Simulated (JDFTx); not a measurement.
# Run report: YSb, band-structure run

YSb (2 atoms in the cell), computed with Kohn-Sham DFT of a periodic cell, r2SCAN, SG15-PBE-1.2, no spin polarisation (JDFTx 1.7.0 (patched build)).

The structure derives from an entry of the Crystallography Open Database.

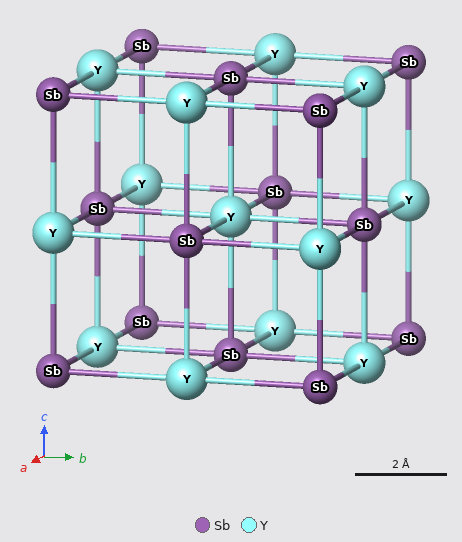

*The input geometry (ball-and-stick view of the cell 4 times as large as that of the calculation, set on its symmetry axes, seen slightly off an axis). An atom can appear more than once, as a periodic image.*

## Input
```
lattice \
    0.0000000000     5.8487023557     5.8487023557 \
    5.8487023557     0.0000000000     5.8487023557 \
    5.8487023557     5.8487023557     0.0000000000
coords-type Lattice
ion Sb     0.0000000000     0.0000000000     0.0000000000 1
ion Y      0.5000000000     0.5000000000     0.5000000000 1

ion-species pseudo/Sb.upf
ion-species pseudo/Y.upf
elec-cutoff 40 320
elec-ex-corr mgga-x-r2scan mgga-c-r2scan
elec-smearing Fermi 0.0018374661
elec-n-bands 19
electronic-minimize nIterations 30 energyDiffThreshold 1e-06
davidson-band-ratio 1.3
forces-output-coords Cartesian
include path.kpoints
symmetries none
fix-electron-density run.$VAR

dump-name bands.$VAR
dump End Ecomponents EigStats BandEigs Kpoints Forces
```

## File path.kpoints
```
kpoint +0.0000000000 +0.0000000000 +0.0000000000 0.020000000000
kpoint +0.0714285714 +0.0000000000 +0.0714285714 0.020000000000
kpoint +0.1428571429 +0.0000000000 +0.1428571429 0.020000000000
kpoint +0.2142857143 +0.0000000000 +0.2142857143 0.020000000000
kpoint +0.2857142857 +0.0000000000 +0.2857142857 0.020000000000
kpoint +0.3571428571 +0.0000000000 +0.3571428571 0.020000000000
kpoint +0.4285714286 +0.0000000000 +0.4285714286 0.020000000000
kpoint +0.5000000000 +0.0000000000 +0.5000000000 0.020000000000
kpoint +0.5000000000 +0.0833333333 +0.5833333333 0.020000000000
kpoint +0.5000000000 +0.1666666667 +0.6666666667 0.020000000000
kpoint +0.5000000000 +0.2500000000 +0.7500000000 0.020000000000
kpoint +0.4375000000 +0.3125000000 +0.7500000000 0.020000000000
kpoint +0.3750000000 +0.3750000000 +0.7500000000 0.020000000000
kpoint +0.3281250000 +0.3281250000 +0.6562500000 0.020000000000
kpoint +0.2812500000 +0.2812500000 +0.5625000000 0.020000000000
kpoint +0.2343750000 +0.2343750000 +0.4687500000 0.020000000000
kpoint +0.1875000000 +0.1875000000 +0.3750000000 0.020000000000
kpoint +0.1406250000 +0.1406250000 +0.2812500000 0.020000000000
kpoint +0.0937500000 +0.0937500000 +0.1875000000 0.020000000000
kpoint +0.0468750000 +0.0468750000 +0.0937500000 0.020000000000
kpoint +0.0000000000 +0.0000000000 +0.0000000000 0.020000000000
kpoint +0.0833333333 +0.0833333333 +0.0833333333 0.020000000000
kpoint +0.1666666667 +0.1666666667 +0.1666666667 0.020000000000
kpoint +0.2500000000 +0.2500000000 +0.2500000000 0.020000000000
kpoint +0.3333333333 +0.3333333333 +0.3333333333 0.020000000000
kpoint +0.4166666667 +0.4166666667 +0.4166666667 0.020000000000
kpoint +0.5000000000 +0.5000000000 +0.5000000000 0.020000000000
kpoint +0.5250000000 +0.4500000000 +0.5250000000 0.020000000000
kpoint +0.5500000000 +0.4000000000 +0.5500000000 0.020000000000
kpoint +0.5750000000 +0.3500000000 +0.5750000000 0.020000000000
kpoint +0.6000000000 +0.3000000000 +0.6000000000 0.020000000000
kpoint +0.6250000000 +0.2500000000 +0.6250000000 0.020000000000
kpoint +0.5625000000 +0.2500000000 +0.6875000000 0.020000000000
kpoint +0.5000000000 +0.2500000000 +0.7500000000 0.020000000000
kpoint +0.5000000000 +0.2916666667 +0.7083333333 0.020000000000
kpoint +0.5000000000 +0.3333333333 +0.6666666667 0.020000000000
kpoint +0.5000000000 +0.3750000000 +0.6250000000 0.020000000000
kpoint +0.5000000000 +0.4166666667 +0.5833333333 0.020000000000
kpoint +0.5000000000 +0.4583333333 +0.5416666667 0.020000000000
kpoint +0.5000000000 +0.5000000000 +0.5000000000 0.020000000000
kpoint +0.4791666667 +0.4791666667 +0.5416666667 0.020000000000
kpoint +0.4583333333 +0.4583333333 +0.5833333333 0.020000000000
kpoint +0.4375000000 +0.4375000000 +0.6250000000 0.020000000000
kpoint +0.4166666667 +0.4166666667 +0.6666666667 0.020000000000
kpoint +0.3958333333 +0.3958333333 +0.7083333333 0.020000000000
kpoint +0.3750000000 +0.3750000000 +0.7500000000 0.020000000000
kpoint +0.6250000000 +0.2500000000 +0.6250000000 0.020000000000
kpoint +0.5833333333 +0.1666666667 +0.5833333333 0.020000000000
kpoint +0.5416666667 +0.0833333333 +0.5416666667 0.020000000000
kpoint +0.5000000000 +0.0000000000 +0.5000000000 0.020000000000
```

Run on 2 threads of Arm Neoverse V2, 24 GiB of memory available, shared host.

Run as:
```bash
jdftx -c 2 -i bands.in -o bands.out
```

## Output
```
*************** JDFTx 1.7.0 (patched build) ***************

Input parsed successfully to the following command list (including defaults):
[... the input with its defaults ...]

---------- Initializing the Grid ----------
R =
[            0       5.8487       5.8487  ]
[       5.8487            0       5.8487  ]
[       5.8487       5.8487            0  ]
unit cell volume = 400.137
G =
[  -0.537144   0.537144   0.537144  ]
[   0.537144  -0.537144   0.537144  ]
[   0.537144   0.537144  -0.537144  ]
Minimum fftbox size, Smin = [  68  68  68  ]
Chosen fftbox size, S = [  70  70  70  ]

---------- Initializing tighter grid for wavefunction operations ----------
R =
[            0       5.8487       5.8487  ]
[       5.8487            0       5.8487  ]
[       5.8487       5.8487            0  ]
unit cell volume = 400.137
G =
[  -0.537144   0.537144   0.537144  ]
[   0.537144  -0.537144   0.537144  ]
[   0.537144   0.537144  -0.537144  ]
Minimum fftbox size, Smin = [  48  48  48  ]
Chosen fftbox size, S = [  48  48  48  ]

---------- Exchange Correlation functional ----------
Initialized LibXC exchange functional 'Re-regularized SCAN exchange by Furness et al'
Initialized LibXC correlation functional 'Re-regularized SCAN correlation by Furness et al'

---------- Setting up pseudopotentials ----------
Width of ionic core gaussian charges (only for fluid interactions / plotting) set to 0

Reading pseudopotential file 'pseudo/Sb.upf':
  'Sb' pseudopotential, 'PBE' functional
  Generated using ONCVPSP code by D. R. Hamann
  15 valence electrons, 0 orbitals, 6 projectors, 602 radial grid points, with lMax = 2
  Core radius for overlap checks: 2.77 bohrs.

Reading pseudopotential file 'pseudo/Y.upf':
  'Y' pseudopotential, 'PBE' functional
  Generated using ONCVPSP code by D. R. Hamann
  11 valence electrons, 0 orbitals, 6 projectors, 602 radial grid points, with lMax = 2
  Core radius for overlap checks: 1.98 bohrs.

Initialized 2 species with 2 total atoms.

Folded 50 k-points by 1x1x1 to 50 k-points.

---------- Setting up k-points, bands, fillings ----------
No reducable k-points.
Computing the number of bands and number of electrons
Calculating initial fillings.
nElectrons:  26.000000   nBands: 19   nStates: 50

----- Setting up reduced wavefunction bases (one per k-point) -----
average nbasis = 4843.360 , ideal nbasis = 4834.956

---------- Setting up ewald sum ----------
Optimum gaussian width for ewald sums = 2.656379 bohr.
Real space sum over 1331 unit cells with max indices [  5  5  5  ]
Reciprocal space sum over 2197 terms with max indices [  6  6  6  ]

---------- Allocating electronic variables ----------
Reading n from file 'run.n' ... done
Reading tau from file 'run.tau' ... done
Initializing wave functions:  (No orbitals for LCAO)  bandwidth-limited random numbers

----------- Band structure minimization -------------
Minimization will be done independently for each quantum number.

---- Minimization of quantum number:     0  [ +0.0000000 +0.0000000 +0.0000000 ]  0.040000000 ----
BandDavidson: Iter:   0  Eband: +0.437653112459295
BandDavidson: Iter:   1  Eband: +0.162224431011465  dEband: -2.754287e-01
BandDavidson: Iter:   2  Eband: +0.012496625307507  dEband: -1.497278e-01
BandDavidson: Iter:   3  Eband: -0.039405771803717  dEband: -5.190240e-02
[... 746 lines of inner loops ...]
BandDavidson: Iter:  11  Eband: -0.055072650203971  dEband: -1.435685e-06
BandDavidson: Iter:  12  Eband: -0.055073080180048  dEband: -4.299761e-07
BandDavidson: Converged (dEband<1.000000e-06)
	FillingsUpdate:  mu: +0.424515992  nElectrons: 26.000000
WARNING: these k-points are no uniform mesh, so that mu and the fillings of partly filled bands are only those of these points: take mu from the calculation that made the density or potential.

Dumping 'bands.eigStats' ...
	eMin: -1.233700 at state 0 ( [ +0.000000 +0.000000 +0.000000 ] spin 0 )
	HOMO: +0.423883 at state 4 ( [ +0.285714 +0.000000 +0.285714 ] spin 0 )
	mu  : +0.424516
	LUMO: +0.428878 at state 20 ( [ +0.000000 +0.000000 +0.000000 ] spin 0 )
	eMax: +0.714302 at state 33 ( [ +0.500000 +0.250000 -0.250000 ] spin 0 )
	HOMO-LUMO gap: +0.004995
	Optical gap  : +0.041742 at state 1 ( [ +0.071429 +0.000000 +0.071429 ] spin 0 )
Done!
```

## Key numbers

```tsv
quantity	value
outcome	converged
space group (tolerance 0.01 Å)	Fm-3m (225)
electrons treated	26
gap on the band path	0.00 eV
wall time	1.8 min (CPU time 3.4 min)
peak memory	0.16 GiB
```

## Notes

The settings depart from the standard set-up of this series, which can bear on the numbers. Points of doubt noted for this run: coarse mesh; metagga forces on grid.
